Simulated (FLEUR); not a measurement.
System: Ag.

Input file:

```
<?xml version="1.0" encoding="UTF-8" standalone="no"?>
<fleurInput fleurInputVersion="0.39">
   <comment>
      Ag                                                                                                  
   </comment>
   <calculationSetup>
      <cutoffs Kmax="4.1" Gmax="12.7" GmaxXC="12.7" numbands="0"/>
      <scfLoop itmax="60" minDistance="0.00001" maxIterBroyd="15" imix="Anderson" alpha="0.05" precondParam="0.0" spinf="2.0" sdNocoIR="T"/>
      <coreElectrons ctail="T" frcor="F" kcrel="0" coretail_lmax="0"/>
      <xcFunctional name="PBEs" relativisticCorrections="F"/>
      <magnetism jspins="1"/>
      <soc l_soc="F" theta="0.0" phi="0.0" spav="F"/>
      <expertModes spex="0" secvar="F"/>
      <geometryOptimization l_f="F" forcealpha="1.0" forcemix="BFGS" epsdisp="0.00001" epsforce="0.00001"/>
      <ldaU l_linMix="F" mixParam="0.05" spinf="1.0"/>
   </calculationSetup>
   <cell>
      <bzIntegration valenceElectrons="38.0" mode="hist" fermiSmearingEnergy="0.00183747">
         <kPointListSelection listName="default-1"/>
         <!-- k-points included here -->
         <xi:include xmlns:xi="http://www.w3.org/2001/XInclude" href="kpts.xml"> </xi:include>
      </bzIntegration>
      <!-- symmetry operations included here -->
      <xi:include xmlns:xi="http://www.w3.org/2001/XInclude" href="sym.xml"> </xi:include>
      <bulkLattice scale="1.0">
         <bravaisMatrix>
            <row-1>    5.5368975450780002     0.0000000000000000     0.0000000000000000</row-1>
            <row-2>   -2.7684487725390001     4.7950939322111532     0.0000000000000000</row-2>
            <row-3>    0.0000000000000000     0.0000000000000000     9.0517881368340003</row-3>
         </bravaisMatrix>
      </bulkLattice>
   </cell>
   <atomSpecies>
      <species name="Silver (Ag)" element="Ag" atomicNumber="47">
         <mtSphere radius="2.56" gridPoints="847" logIncrement="0.015"/>
         <atomicCutoffs lmax="10" lnonsphr="10"/>
         <electronConfig flipSpins="F">
            <coreConfig>(1s1/2) (2s1/2) (2p1/2) (2p3/2) (3s1/2) (3p1/2) (3p3/2) (3d3/2) (3d5/2)</coreConfig>
            <valenceConfig>(4s1/2) (4p1/2) (4p3/2) (5s1/2) (4d3/2) (4d5/2)</valenceConfig>
            <stateOccupation state="(5s1/2)" spinUp="0.500000" spinDown="0.500000"/>
         </electronConfig>
         <energyParameters s="5" p="5" d="4" f="4"/>
         <lo type="SCLO" l="0" n="4" eDeriv="0"/>
         <lo type="SCLO" l="1" n="4" eDeriv="0"/>
         <lo type="SCLO" l="1" n="4" eDeriv="1"/>
         <lo type="SCLO" l="2" n="4" eDeriv="2"/>
         <lo type="SCLO" l="3" n="4" eDeriv="2"/>
      </species>
   </atomSpecies>
   <atomGroups>
      <atomGroup species="Silver (Ag)">
         <relPos label="                   1">-1.000/3.000 1.000/3.000 -1.000/4.000</relPos>
         <relPos label="                   2">1.000/3.000 -1.000/3.000 1.000/4.000</relPos>
         <force calculate="T" relaxXYZ="TTT"/>
      </atomGroup>
   </atomGroups>
   <output dos="F" band="F" slice="F">
      <checks vchk="F" cdinf="F"/>
      <bandDOS minEnergy="-.5*Htr" maxEnergy="0.5*Htr" sigma="0.015" storeEVData="T"/>
      <vacuumDOS vacdos="F" integ="F" star="F" nstars="0" locx1="0.0" locy1="0.0" locx2="0.0" locy2="0.0" nstm="0" tworkf="0.0"/>
      <unfoldingBand unfoldBand="F" supercellX="1" supercellY="1" supercellZ="1"/>
      <plotting iplot="0" polar="F">
         <plot TwoD="T" vec1="  1.0  0.0  0.0" vec2="  0.0  1.0  0.0" vec3="  0.0  0.0  1.0" zero="  0.0  0.0  0.0" file="plot"/>
      </plotting>
      <chargeDensitySlicing numkpt="0" minEigenval="0.0" maxEigenval="0.0" nnne="0" pallst="F"/>
      <specialOutput eonly="F"/>
      <moessbauerParams electricFieldGradient="T" isomerShift="T" coreHyperfine="T" valenceHyperfine="T"/>
      <magneticCircularDichroism mcd="F" energyLo="-10.0" energyUp="0.0"/>
   </output>
  <!-- We include the file relax.xml here to enable relaxations (see documentation) -->
  <xi:include xmlns:xi="http://www.w3.org/2001/XInclude" href="relax.xml"> <xi:fallback/> </xi:include>
</fleurInput>
```

Run with:

```sh
inpgen -f crystal.txt -profile fastHighL; fleur_MPI; fleur_MPI (bands)
```

Below, planes, directions and counts refer to the conventional cell (a = 2.93 Å, b = 2.93 Å, c = 4.79 Å, α = 90.00°, β = 90.00°, γ = 120.00°).

Space group P6₃/mmc.

Computed with Kohn-Sham DFT of a periodic cell, PBEsol, all-electron in FLEUR MaX-R8.1 (later development tree).

What will maps of the electron density show?

Answer. Ag–Ag (2.93 Å): the density is about 0.2 e/Å³ at the midpoint.

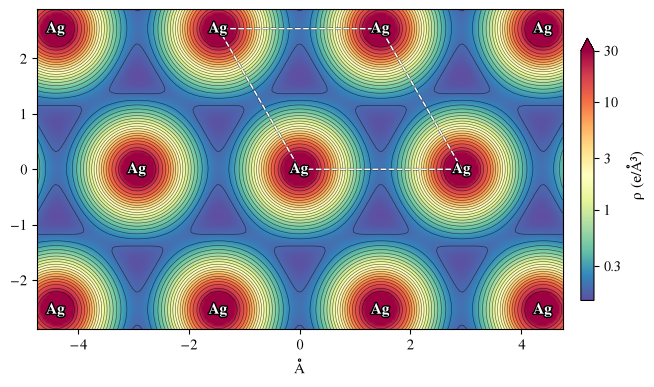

Computed electron density on the (001) plane of the conventional cell. 

Timing: the PBEsol band structure behind this (2 atoms in its input) took 31 s of wall time on one thread of Arm Neoverse V2. The host was shared with other jobs, which can slow a run.
